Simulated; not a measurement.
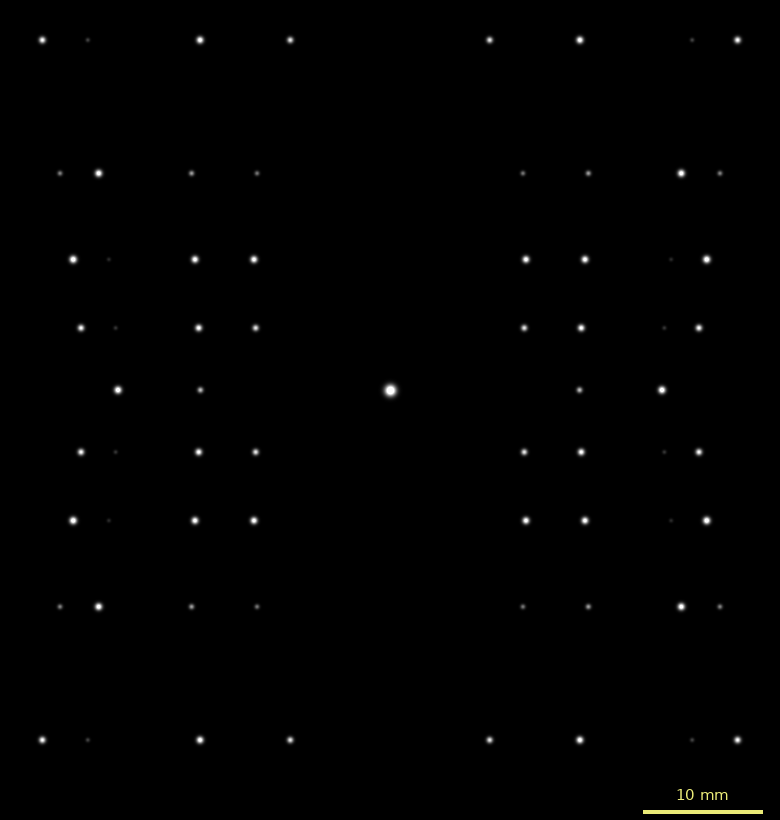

Simulated X-ray rotation photograph: Cu Kα radiation (λ = 1.5418 Å), cylindrical film of radius 28.65 mm unrolled, rotation axis vertical and normal to the beam, kinematic intensities without Lorentz or polarisation factors, the film spanning ±63° about the beam; spots down to d = 1.36 Å.

**What lattice repeat along the rotation axis do the layer lines give?**

The first layer line lies 5.2 mm from the equator, so tan ν = 0.183, sin ν = 0.180 and the period is λ/sin ν = 8.59 Å. Further lines follow at 11.0, 18.3, 29.6 mm.

The crystal is ThAgPO, space group P4/nmm (No. 129), a = 3.95 Å, c = 8.59 Å. Structure: the end point of a relaxation at fixed volume with the program, DFT PBEsol, scalar-relativistic, plane waves, PAW.

**About which axis was it rotated?**

About [001], whose length in the conventional cell is 8.587 Å. The period alone comes close to that of [210] as well.

Cost: the PBEsol fixed-volume relaxation behind this (8 atoms in its input) took 7.2 s of wall time on 8 threads (processor not recorded). Launch command: `dft run input.yaml --threads 8 --pin off --max-ram 12288MiB --backend cpu --events-out ev --progress --plain --runs-dir out`. The program was a development build.
